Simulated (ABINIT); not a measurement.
# Quasiparticle gap of BaS (Fm-3m) in ABINIT, part 2 of 2

Aim: the G0W0 gap of BaS (Fm-3m) on PBE with spin-orbit coupling, step by step.

ABINIT 10.8.3; PBE and many-body steps on it, plane waves. Known limits of the many-body steps: not at the basis limit; screening head approximate.

So far. Step 2 (Ground state): The gap is indirect, with the least direct gap 0.09 eV higher. Step 3 (Bands along the symmetry lines): The gap is 2.095 eV, as in the run before at this level.

## Step 4: Empty states on the mesh, 4×4×4 mesh, 84 bands

Level of this step: DFT, PBE with spin-orbit coupling, plane waves, norm-conserving pseudopotentials (ABINIT).

The sums over transitions need many empty states on a uniform mesh; this step solves for them.

run.abi

```
acell 3*1.0 Angstrom
rprim 
  0.000000000000 3.193750000000 3.193750000000
  3.193750000000 0.000000000000 3.193750000000
  3.193750000000 3.193750000000 0.000000000000
ntypat 2
znucl 56 16
natom 2
typat 1 2
xred 
  0.000000000000 0.000000000000 0.000000000000
  0.500000000000 0.500000000000 0.500000000000
pp_dirpath "pseudos"
pseudos "Ba.upf, S.upf"
ecut 20
nspinor 2
ngkpt 4 4 4
nshiftk 1
shiftk 0 0 0
kptopt 1
chksymbreak 0
iscf -2
irdden 1
istwfk *1
nband 84
nbdbuf 6
tolwfr 1e-09
nstep 60
prtvol 0
indata_prefix "in"
outdata_prefix "out"
tmpdata_prefix "tmp"
```

Started as:

```
$ OMP_NUM_THREADS=1 mpirun -n 4 abinit run.abi > log
```

Numbers of over 12 decimals in the logs are rounded to 6 here.

The log of the run:

```text
.Version 10.8.3 of ABINIT. v10.8.2 released Aug 2026.

 Symmetries : space group Fm -3 m (#225); Bravais cF (face-center cubic)
[... echo of the input left out ...]
== DATASET  1 ==================================================================
-   mpi_nproc: 4, omp_nthreads: 1 (-1 if OMP is not activated)

--- !DatasetInfo
iteration_state: {dtset: 1, }
dimensions: {natom: 2, nkpt: 8, mband: 84, nsppol: 1, nspinor: 2, nspden: 1, mpw: 1893, }
cutoff_energies: {ecut:  20.0, pawecutdg:  -1.0, }
electrons: {nelect:   1.60000000E+01, charge:   0.00000000E+00, occopt:   1.00000000E+00, tsmear:   1.00000000E-02, }

 Real(R)+Recip(G) space primitive vectors, cartesian coordinates (Bohr,Bohr^-1):
 R(1)=  0.0000000  6.0353128  6.0353128  G(1)= -0.0828457  0.0828457  0.0828457
 R(2)=  6.0353128  0.0000000  6.0353128  G(2)=  0.0828457 -0.0828457  0.0828457
 R(3)=  6.0353128  6.0353128  0.0000000  G(3)=  0.0828457  0.0828457 -0.0828457
 Unit cell volume ucvol=  4.3967255E+02 bohr^3
 Angles (23,13,12)=  6.00000000E+01  6.00000000E+01  6.00000000E+01 degrees

 getcut: wavevector=  0.0000  0.0000  0.0000  ngfft=  36  36  36
         ecut(hartree)=     20.000   => boxcut(ratio)=   2.09511

--- Pseudopotential description ------------------------------------------------
- Ba Generated using ONCVPSP code by D. R. Hamann
- 56.00000  10.00000  180419                  znucl, zion, pspdat
12 -101130 2 -1 1958                          pspcod,pspxc,lmax,lloc,mmax
     nproj     2     4     4     0
     spin-orbit psp
        nprojso     4     4     0
  pspatm : epsatm=   26.75230557
         --- l  ekb(1:nproj) -->
             0    0.672617    6.665807
             1    4.978102    0.415169    0.012799    0.000491
             2    2.533363    0.416634    0.001442    0.000020
  spin-orbit 1   -0.421689    0.288442    0.063418   -0.006729
  spin-orbit 2    0.049983   -0.043624    0.011004   -0.000570
 pspatm: atomic psp has been read  and splines computed

- S Generated using ONCVPSP code by D. R. Hamann
- 16.00000   6.00000  180416                  znucl, zion, pspdat
12 -101130 2 -1 1146                          pspcod,pspxc,lmax,lloc,mmax
     nproj     2     3     2     0
     spin-orbit psp
        nprojso     3     3     0
  pspatm : epsatm=    9.02154350
         --- l  ekb(1:nproj) -->
             0    0.574336    6.763597
             1    3.228904    0.888476    0.000329
             2   -3.547470   -0.986489
  spin-orbit 1    0.096764   -0.027776    0.009511
  spin-orbit 2    0.001615    0.000361   -0.000189
 pspatm: atomic psp has been read  and splines computed

--------------------------------------------------------------------------------

================================================================================
 prteigrs : about to open file out_EIG
 Non-SCF case, kpt    1 (  0.00000  0.00000  0.00000), residuals and eigenvalues=
  1.08E-10  5.67E-10  8.48E-10  9.75E-10  8.87E-11  1.19E-10  1.89E-10  2.25E-10
  1.43E-10  1.95E-10  8.97E-11  1.46E-10  3.16E-10  4.89E-10  7.99E-10  8.63E-10
  7.82E-11  1.44E-10  6.70E-11  1.22E-10  1.91E-10  7.43E-10  8.91E-11  2.02E-10
[...]
4.82E-10  5.92E-10  5.52E-10  3.29E-10
 -8.2059E-01 -8.2059E-01 -3.2453E-01 -3.2453E-01 -2.4891E-01 -2.4891E-01
 -2.4891E-01 -2.4891E-01 -2.4414E-01 -2.4414E-01  1.3205E-01  1.3205E-01
  1.3723E-01  1.3723E-01  1.3723E-01  1.3723E-01  2.6878E-01  2.6878E-01
[...]
1.1851E+00  1.1851E+00  1.1867E+00  1.1867E+00  1.1867E+00  1.1867E+00
  1.2704E+00  1.2707E+00  1.2832E+00  1.2832E+00  1.2832E+00  1.2832E+00
 prteigrs : prtvol=0 or 1, do not print more k-points.

--- !ResultsGS
iteration_state: {dtset: 1, }
comment   : Summary of ground state results
lattice_vectors:
- [  0.0000000,   6.0353128,   6.0353128, ]
- [  6.0353128,   0.0000000,   6.0353128, ]
- [  6.0353128,   6.0353128,   0.0000000, ]
lattice_lengths: [   8.53522,    8.53522,    8.53522, ]
lattice_angles: [ 60.000,  60.000,  60.000, ] # degrees, (23, 13, 12)
lattice_volume:   4.3967255E+02
convergence: {deltae:  0.000E+00, res2:  0.000E+00, residm:  9.930E-10, diffor:  0.000E+00, }
etotal    :  -3.92954388E+01
entropy   :   0.00000000E+00
fermie    :   1.37231938E-01
cartesian_stress_tensor: null
pressure_GPa: null
xred      :
- [  0.0000E+00,   0.0000E+00,   0.0000E+00, Ba]
- [  5.0000E-01,   5.0000E-01,   5.0000E-01,  S]
cartesian_forces: null
force_length_stats: {min: null, max: null, mean: null, }

 Integrated electronic density in atomic spheres:
 ------------------------------------------------
 Atom  Sphere_radius  Integrated_density
    1        2.00000          5.25479628
    2        2.00000          3.90761601
================================================================================

 ----iterations are completed or convergence reached----

 Mean square residual over all n,k,spin=   47.689E-11; max=  99.303E-11
 reduced coordinates (array xred) for    2 atoms
       0.000000000000      0.000000000000      0.000000000000
       0.500000000000      0.500000000000      0.500000000000

 cartesian coordinates (angstrom) at end:
    1      0.000000     0.000000     0.000000
    2      3.193750     3.193750     3.193750
 length scales=  1.889726125908  1.889726125908  1.889726125908 bohr
              =  1.000000000000  1.000000000000  1.000000000000 angstroms
 prteigrs : about to open file out_EIG
 Eigenvalues (hartree) for nkpt=   8  k points:
 kpt#   1, nband= 84, wtk=  0.01563, kpt=  0.0000  0.0000  0.0000 (reduced coord)
[...]
1.05421    1.05421    1.05421    1.05421    1.05713    1.05713    1.15321    1.15321
   1.18507    1.18507    1.18671    1.18671    1.18671    1.18671    1.27040    1.27067
   1.28324    1.28324    1.28324    1.28324
 prteigrs : prtvol=0 or 1, do not print more k-points.

== END DATASET(S) ==============================================================
================================================================================

 -outvars: echo values of variables after computation  --------
            nband          84
             nkpt           8
          spgroup         225
 [... the other variables as echoed above ...]

 Calculation completed.
```

Run time: 22 s. Hardware: 4 MPI ranks of Arm Neoverse V2, shared host; peak memory 0.3 GiB; 88 s of CPU time.

This step gave:

| Item | Value |
| --- | --- |
| gap | 2.095 eV |
| k of the valence top | 0, 0, 0 |
| k of the conduction bottom | 0.5, 0.5, 0 |
| least direct gap | 2.184 eV |
| k points computed | 8 |
| lowest point of the top converged band, above the valence top | 28.03 eV |

On this mesh the gap is 2.095 eV.

## Step 5: Screening, 4×4×4 mesh, 78 bands, screening to 98 eV

The RPA dielectric matrix is built and inverted for each q.

This step: RPA screening on PBE with spin-orbit coupling, plane waves, norm-conserving pseudopotentials.

run.abi: that of step 4 with these lines changed.

```diff
@@ -21,10 +21,11 @@
 chksymbreak 0
-iscf -2
-irdden 1
 istwfk *1
-nband 84
-nbdbuf 6
-tolwfr 1e-09
-nstep 60
-prtvol 0
+occopt 1
+irdwfk 1
+optdriver 3
+nband 78
+ecuteps 3.6
+inclvkb 0
+awtr 1
+symchi 1
 indata_prefix "in"
```

The log of the run:

```text
.Version 10.8.3 of ABINIT. v10.8.2 released Aug 2026.

 Symmetries : space group Fm -3 m (#225); Bravais cF (face-center cubic)
[... echo of the input left out ...]
== DATASET  1 ==================================================================
-   mpi_nproc: 4, omp_nthreads: 1 (-1 if OMP is not activated)

--- !DatasetInfo
iteration_state: {dtset: 1, }
dimensions: {natom: 2, nkpt: 8, mband: 78, nsppol: 1, nspinor: 2, nspden: 1, mpw: 1893, }
cutoff_energies: {ecut:  20.0, pawecutdg:  -1.0, }
electrons: {nelect:   1.60000000E+01, charge:   0.00000000E+00, occopt:   1.00000000E+00, tsmear:   1.00000000E-02, }

 SCREENING: Calculation of the susceptibility and dielectric matrices

 Based on a program developped by R.W. Godby, V. Olevano, G. Onida, and L. Reining.
 Incorporated in ABINIT by V. Olevano, G.-M. Rignanese, and M. Torrent.
.Using double precision arithmetic ; gwpc =  8

[... cell and pseudopotentials left out ...]
--------------------------------------------------------------------------------

 ==== K-mesh for the wavefunctions ====
 Number of points in the irreducible wedge :     8
[... list of points left out ...]
 Together with 48 symmetry operations and time-reversal symmetry
 yields    64 points in the full Brillouin Zone.

 ==== Q-mesh for the screening function ====
 Number of points in the irreducible wedge :     8
[... list of points left out ...]
 Together with 48 symmetry operations and time-reversal symmetry
 yields    64 points in the full Brillouin Zone.

 setmesh: FFT mesh size selected  =    25x   25x   25
          total number of points  =        15625

 vcoul_init : cutoff-mode = AUXILIARY_FUNCTION
 q-points for optical limit:   1
     1)      0.000010    0.000020    0.000030

- screening: taking advantage of time-reversal symmetry
- Maximum band index for partially occupied states nbvw = 16
- Remaining bands to be divided among processors   nbcw = 62
- Number of bands treated by each node ~15

 Number of electrons calculated from density =   16.0000; Expected =   16.0000
 average of density, n =  0.036391
 r_s =    1.8720
 omega_plasma =   18.4014 [eV]

 calculating chi0 at frequencies [eV] :
  1    0.000000E+00    0.000000E+00
  2    0.000000E+00    1.840140E+01

--------------------------------------------------------------------------------
  q-point number  1        q = ( 0.000000, 0.000000, 0.000000) [r.l.u.]
--------------------------------------------------------------------------------
[... chi0 elements left out ...]
 For q-point:  0.000010 0.000020 0.000030
  dielectric constant =   5.0362
  dielectric constant without local fields =   6.0327

  Average fulfillment of the sum rule on Im[epsilon] for q-point    1 :     58.38  [%]
[... wings left out ...]
  q-point number  2        q = ( 0.250000, 0.000000, 0.000000) [r.l.u.]
--------------------------------------------------------------------------------
[... chi0 elements left out ...]
  Average fulfillment of the sum rule on Im[epsilon] for q-point    2 :     83.16  [%]

 [... 6 further q-points ...]
```

It took 26 s on 4 MPI ranks; peak memory 0.82 GiB; 1.8 min of CPU time.

Numbers from this step:

```yaml
eps_infinity_with_local_fields_on_this_mesh_along_the_program_s_q_direction: 5.036
the_same_without_local_fields: 6.033
plasma_frequency: 18.40 eV
plane_waves_in_the_screening_matrix: 137
```

Local fields lower ε∞ by 17 %.

## Step 6: Self-energy, 4×4×4 mesh, 78 bands, screening to 98 eV

The self-energy is evaluated for the states that the input lists, and the levels follow from it, in one-shot runs by the linearised quasiparticle equation.

This step: G0W0 on PBE with spin-orbit coupling, plane waves, norm-conserving pseudopotentials.

run.abi: that of step 5 with these lines changed.

```diff
@@ -24,8 +24,17 @@
 irdwfk 1
-optdriver 3
+optdriver 4
 nband 78
+gwcalctyp 0
+ecutsigx 20
+symsigma 0
+nkptgw 2
+kptgw 
+  0.0000000000 0.0000000000 0.0000000000
+  0.5000000000 0.5000000000 0.0000000000
+bdgw 
+  13 22
+  13 20
 ecuteps 3.6
-inclvkb 0
-awtr 1
-symchi 1
+irdscr 1
+ppmodel 1
 indata_prefix "in"
```

The log of the run:

```text
.Version 10.8.3 of ABINIT. v10.8.2 released Aug 2026.

 Symmetries : space group Fm -3 m (#225); Bravais cF (face-center cubic)
[... echo of the input left out ...]
== DATASET  1 ==================================================================
-   mpi_nproc: 4, omp_nthreads: 1 (-1 if OMP is not activated)

--- !DatasetInfo
iteration_state: {dtset: 1, }
dimensions: {natom: 2, nkpt: 8, mband: 78, nsppol: 1, nspinor: 2, nspden: 1, mpw: 1893, }
cutoff_energies: {ecut:  20.0, pawecutdg:  -1.0, }
electrons: {nelect:   1.60000000E+01, charge:   0.00000000E+00, occopt:   1.00000000E+00, tsmear:   1.00000000E-02, }

 SIGMA: Calculation of the GW corrections

 Based on a program developped by R.W. Godby, V. Olevano, G. Onida, and L. Reining.
 Incorporated in ABINIT by V. Olevano, G.-M. Rignanese, and M. Torrent.
.Using double precision arithmetic ; gwpc =  8

[... cell and pseudopotentials left out ...]
--------------------------------------------------------------------------------

 ==== K-mesh for the wavefunctions ====
 Number of points in the irreducible wedge :     8
[... list of points left out ...]
 Together with 48 symmetry operations and time-reversal symmetry
 yields    64 points in the full Brillouin Zone.

 ==== Q-mesh for screening function ====
 Number of points in the irreducible wedge :     8
[... list of points left out ...]
 Together with 48 symmetry operations and time-reversal symmetry
 yields    64 points in the full Brillouin Zone.

 vcoul_init : cutoff-mode = AUXILIARY_FUNCTION
 q-points for optical limit:   1
     1)      0.000010    0.000020    0.000030
 setmesh: FFT mesh size selected  =    36x   36x   36
          total number of points  =        46656

 Number of electrons calculated from density =   16.0000; Expected =   16.0000
 average of density, n =  0.036391
 r_s =    1.8720
 omega_plasma =   18.4014 [eV]

 === KS Band Gaps ===
  >>>> For spin  1
   Minimum direct gap =   2.1843 [eV], located at k-point      :   0.5000  0.5000  0.0000
   Fundamental gap    =   2.0947 [eV], Top of valence bands at :   0.0000  0.0000  0.0000
                                       Bottom of conduction at :   0.5000  0.5000  0.0000
 SIGMA fundamental parameters:
 PLASMON POLE MODEL  1
 number of plane-waves for SigmaX                 1893
 number of plane-waves for SigmaC and W            137
 number of plane-waves for wavefunctions          1893
 number of bands                                    78
 number of independent spin polarizations            1
 number of spinorial components                      2
 number of k-points in IBZ                           8
 number of q-points in IBZ                           8
 number of symmetry operations                      48
 number of k-points in BZ                           64
 number of q-points in BZ                           64
 number of frequencies for dSigma/dE                 9
 frequency step for dSigma/dE [eV]                0.25
 number of omega for Sigma on real axis              0
 max omega for Sigma on real axis  [eV]           0.00
 zcut for avoiding poles [eV]                     0.10

 EPSILON^-1 parameters (SCR file):
 dimension of the eps^-1 matrix on file            137
 dimension of the eps^-1 matrix used               137
 number of plane-waves for wavefunctions          1893
 number of bands                                    78
 number of q-points in IBZ                           8
 number of frequencies                               2
 number of real frequencies                          1
 number of imag frequencies                          1

 matrix elements of self-energy operator (all in [eV])

 Perturbative Calculation

--- !SelfEnergy_ee
iteration_state: {dtset: 1, }
kpoint     : [   0.000,    0.000,    0.000, ]
spin       : 1
KS_gap     :    3.579
QP_gap     :    4.633
Delta_QP_KS:    1.054
data: !SigmaeeData |
     Band     E0 <VxcDFT>   SigX SigC(E0)      Z dSigC/dE  Sig(E)    E-E0       E
       13   3.734 -12.603 -15.715   2.480   0.771  -0.296 -13.090  -0.487   3.247
       14   3.734 -12.603 -15.717   2.482   0.771  -0.296 -13.091  -0.488   3.246
       15   3.734 -12.603 -15.705   2.474   0.772  -0.296 -13.088  -0.485   3.249
       16   3.734 -12.603 -15.707   2.475   0.772  -0.296 -13.088  -0.485   3.249
       17   7.314  -7.963  -3.984  -3.289   0.825  -0.212  -7.394   0.569   7.883
       18   7.314  -7.963  -3.984  -3.289   0.825  -0.212  -7.394   0.569   7.883
       19   7.566  -8.946  -4.519  -3.283   0.825  -0.213  -8.003   0.943   8.509
       20   7.566  -8.946  -4.518  -3.284   0.825  -0.213  -8.003   0.944   8.510
       21   7.566  -8.946  -4.520  -3.282   0.825  -0.212  -8.003   0.943   8.509
       22   7.566  -8.946  -4.518  -3.284   0.825  -0.213  -8.003   0.943   8.509

--- !SelfEnergy_ee
iteration_state: {dtset: 1, }
kpoint     : [   0.500,    0.500,    0.000, ]
spin       : 1
KS_gap     :    2.184
QP_gap     :    3.321
Delta_QP_KS:    1.136
data: !SigmaeeData |
     Band     E0 <VxcDFT>   SigX SigC(E0)      Z dSigC/dE  Sig(E)    E-E0       E
[...]
16   3.645 -12.577 -15.732   2.503   0.771  -0.298 -13.079  -0.503   3.142
       17   5.829  -7.958  -4.168  -3.024   0.828  -0.207  -7.324   0.634   6.463
       18   5.829  -7.958  -4.168  -3.024   0.828  -0.207  -7.324   0.634   6.463
       19   9.654 -10.950  -6.019  -3.225   0.824  -0.214  -9.545   1.405  11.059
       20   9.654 -10.950  -6.019  -3.225   0.824  -0.214  -9.545   1.405  11.059

== END DATASET(S) ==============================================================
================================================================================

 -outvars: echo values of variables after computation  --------
           etotal      0.0000000000E+00
            nband          78
             nkpt           8
          spgroup         225
 [... the other variables as echoed above ...]

 Calculation completed.
```

The job ended after 50 s (4 MPI ranks; peak memory 0.76 GiB; 3.3 min of CPU time).

This step gave:

```yaml
g0w0_gap_on_the_points_computed: 3.214 eV
starting_gap_on_the_mesh: 2.095 eV
k_of_the_valence_top: 0, 0, 0
k_of_the_conduction_bottom: 0.5, 0.5, 0
z_at_the_valence_top: 0.772
z_at_the_conduction_bottom: 0.828
least_direct_g0w0_gap_on_the_computed_points: 3.321 eV
```

The gap on the mesh goes from 2.09 eV to 3.21 eV, a correction of +1.12 eV.

Limits: finite bands, cutoff and mesh; screening head approximate. v1 is the top filled band, c1 the lowest empty one. Levels before and after the correction, in eV, zero at the valence-band top of each column:

|  | conduction bottom | valence top |
| --- | --- | --- |
| Kohn-Sham | 2.09 | 0.00 |
| G0W0 | 3.21 | 0.00 |

```csv
,level,energy (eV)
Kohn-Sham,Γ v3-v1,0.000
Kohn-Sham,Γ c1-c2,3.580
Kohn-Sham,Γ c3,3.832
Kohn-Sham,(0.5 0.5 0) v3,-0.232
Kohn-Sham,(0.5 0.5 0) v2-v1,-0.090
Kohn-Sham,(0.5 0.5 0) c1-c2,2.095
Kohn-Sham,(0.5 0.5 0) c3,5.920
G0W0,Γ v3-v1,-0.003
G0W0,Γ c1-c2,4.634
G0W0,Γ c3,5.260
G0W0,(0.5 0.5 0) v3,-0.254
G0W0,(0.5 0.5 0) v2-v1,-0.107
G0W0,(0.5 0.5 0) c1-c2,3.214
G0W0,(0.5 0.5 0) c3,7.810
```

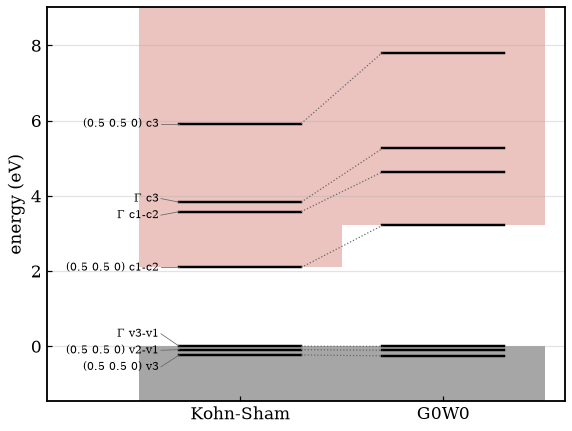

Levels before and after the correction. Shaded: valence and conduction bands.

## Step 7: Where the time went

Times are wall times on 4 MPI ranks of Arm Neoverse V2, shared host, good to a factor of about two.

| step | time | share | memory (GiB) |
| --- | --- | --- | --- |
| ground state | 9.7 s | 8 % | 0.29 |
| bands along the symmetry lines | 17 s | 13 % | 0.3 |
| empty states on the mesh | 22 s | 18 % | 0.3 |
| screening | 26 s | 21 % | 0.82 |
| self-energy | 50 s | 40 % | 0.76 |

## Step 8: Summary of results

- PBE gap: 2.09 eV, indirect
- G0W0 gap on the mesh: 3.21 eV
- GW settings: 4×4×4 mesh, 78 bands, screening to 98 eV, Godby-Needs plasmon pole
- known limits: not at the basis limit; screening head approximate

In words: G0W0 moves the gap on the mesh from 2.09 eV to 3.21 eV (+1.12 eV), with Z of 0.77 and 0.83 at the edges. Local fields lower the RPA ε∞ on this mesh from 6.03 to 5.04. Only 2 of the mesh's irreducible points were corrected, so a valley elsewhere could overtake. The dearest step here is «self-energy». Bands and cutoff are finite, so the gap is not at the basis limit. The miss can reach some tenths of an eV and take either sign; the mesh is an error of its own. In the G0W0 run levels were corrected at 2 k points alone, so a gap called «on the mesh» is the least over those, and an edge elsewhere would be missed. The long-wavelength limit of the screening leaves out the non-local commutator, which shifts ε∞.

[Paths, hosts, dates, memory and timing lines, banners, echoed tables and standing remarks are left out of the program output.]

[Logs are printed without paths, hosts, clocks, repeated set-up lines and the standing remarks that a program may print on its own settings, such as how far it seeks lower states.]

[Runs of the session that timed out or met a known fault of the program may be left out.]

[Hosts, paths, dates, database ids (printed as entryN), source tags and the programs' standing remarks are cut or masked in the printed files.]

[G0W0 gaps are taken among the corrected bands and points alone; a level outside them can change the order at an edge.]

[Where the unnamed code stands beside ABINIT at settings called matched, ABINIT's density can come from a denser mesh and the files from another edition; pairs whose starting gaps differed by over 0.03 eV were left out, so agreement reads better than it is.]
